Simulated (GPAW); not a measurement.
# X-ray absorption near the K edge of Li: what the core hole does

Li, cubic, space group Fm3̄m (No. 225), with a = 4.404 Å. The absorbing Li atom has 12 Li at 3.11 Å as nearest neighbours. The Li K edge was computed with LDA in GPAW, from dipole transitions into the empty bands. Each line is drawn as a Gaussian of 0.9 eV full width that widens to 3.5 eV at 25 eV.

Both curves are for the same site and scaled to the same mean over the first 16 eV, so a change of the whole doesn't show. Each counts energy from its own Fermi level.

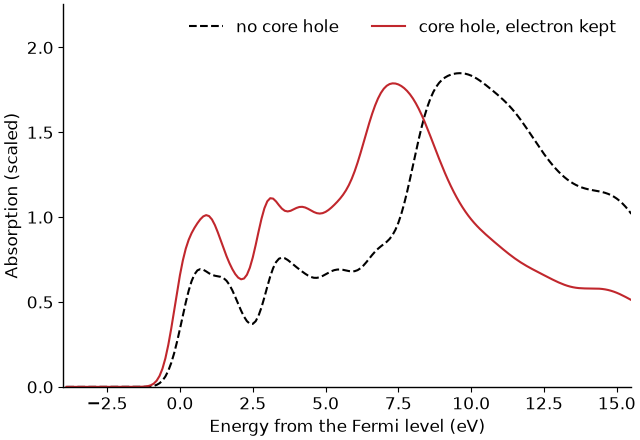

With the hole, the first 6 eV of the scaled curve hold 1.6 times the weight that they hold without it. Point by point the curves differ by up to 50 % of the greatest height. A core hole attracts the excited electron and pulls the empty states of its atom down. The holes repeat every 7.0 Å, close enough that they may still act on each other. Part of the fall towards the end of the range may be lost weight, since the method's partial waves grow incomplete there. This is not the usual form of Li, which has the space group Im3̄m.

Run times and hardware (GPAW, LDA, Li, cutoff 500 eV), all on 4 MPI ranks of Arm Neoverse V2, shared host:

| run | atoms | k-mesh | spectrum's k-mesh | empty bands | core hole | wall time |
| --- | --- | --- | --- | --- | --- | --- |
| SCF | 1 | 10×10×10 | – | – | – | 2.4 s |
| core-level spectrum | 1 | 13×13×13 | 12×12×12 | 16 | – | 10 s |
| core-level spectrum | 13 | 4×4×4 | 5×5×5 | 168 | XCH | 2.8 min |
